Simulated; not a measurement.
**Run report: C₂H₆N (charge −1), single-point calculation**

C₂H₆N, charge −1, computed with RKS PBE-D4/def2-TZVPPD.

The geometry comes from this level: PBE0-D4/def2-TZVPD.

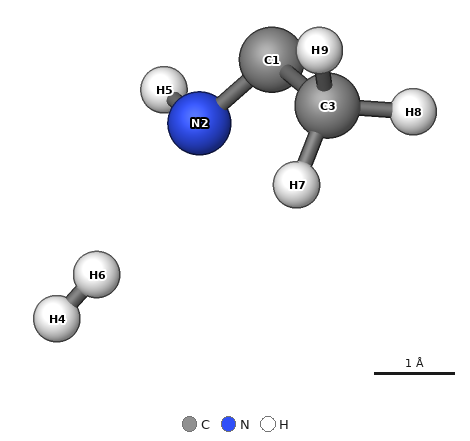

The structure as given in the input (ball-and-stick view, seen at a tilt; atoms are numbered from 1 in the order of the input).

Input
```yaml
crystal:
  periodic: [false, false, false]
  atoms:
    - {symbol: C, position_ang: [1.099987, -0.301233, -0.451071]}
    - {symbol: N, position_ang: [0.158881, 0.515748, -0.791071]}
    - {symbol: C, position_ang: [0.738220, -1.074387, 0.811003]}
    - {symbol: H, position_ang: [-2.496328, 2.014651, -0.719710]}
    - {symbol: H, position_ang: [0.439074, 1.014158, -1.640016]}
    - {symbol: H, position_ang: [-1.873921, 1.579585, -0.629071]}
    - {symbol: H, position_ang: [-0.259257, -0.805182, 1.216083]}
    - {symbol: H, position_ang: [0.764616, -2.152067, 0.602991]}
    - {symbol: H, position_ang: [1.500272, -0.899327, 1.581699]}
basis:
  gaussian: {orbitals: "def2-TZVPPD.json"}
total_charge: -1
hamiltonian: {xc: pbe, dispersion: d4}
```

Hardware: 2 threads of Arm Neoverse V1, 95 GiB of memory available, shared host.

Launched with:
```bash
dft run in.yaml --threads 2 --pin off --events-out ev --progress --plain --max-ram 4352MiB
```

Output
```
Functional definition: PBE
  name "PBE"
  cite "Perdew, Burke & Ernzerhof, Phys. Rev. Lett. 77, 3865 (1996) doi:10.1103/PhysRevLett.77.3865"
  parent pbe
  parameter kappa = 0.804
  parameter beta = 0.06672455060314922
  exchange = pbe_x(kappa = kappa, mu = beta*pi^2/3)
  correlation = pbe_c(beta = beta)
881 factors; their error is unknown
mean field evaluation 1: about -3650.6675 eV, gradient 4.6e1 eV
mean field evaluation 2: about -3621.2482 eV, gradient 1.0e2 eV
mean field evaluation 4: about -3656.0096 eV, gradient 7.6e0 eV
mean field evaluation 8: about -3656.1409 eV, gradient 6.4e-2 eV
mean field evaluation 16: about -3656.1153 eV, gradient 4.7e-5 eV
mean field -3656.11525835 eV, -134.3597575405 hartree, gradient 4.7e-5 eV, S^2 0.000000; 0 other end points of the search recorded, 0 dependent functions left out
reference -3656.11530515 eV, -134.3597592602 hartree; 13, 13 occupied and 200, 200 virtual orbitals, 881 factors
Total energy: -3656.24228271 eV, -134.3644255997 hartree
```

Key numbers

```csv
quantity,value
outcome,converged
total energy,−3656.2423 eV
mean-field energy,−3656.1153 eV
dispersion energy,−0.1270 eV
SCF solution under orbital rotations,stable
wall time,2.5 s (CPU time 4.5 s)
peak memory,0.18 GiB
```
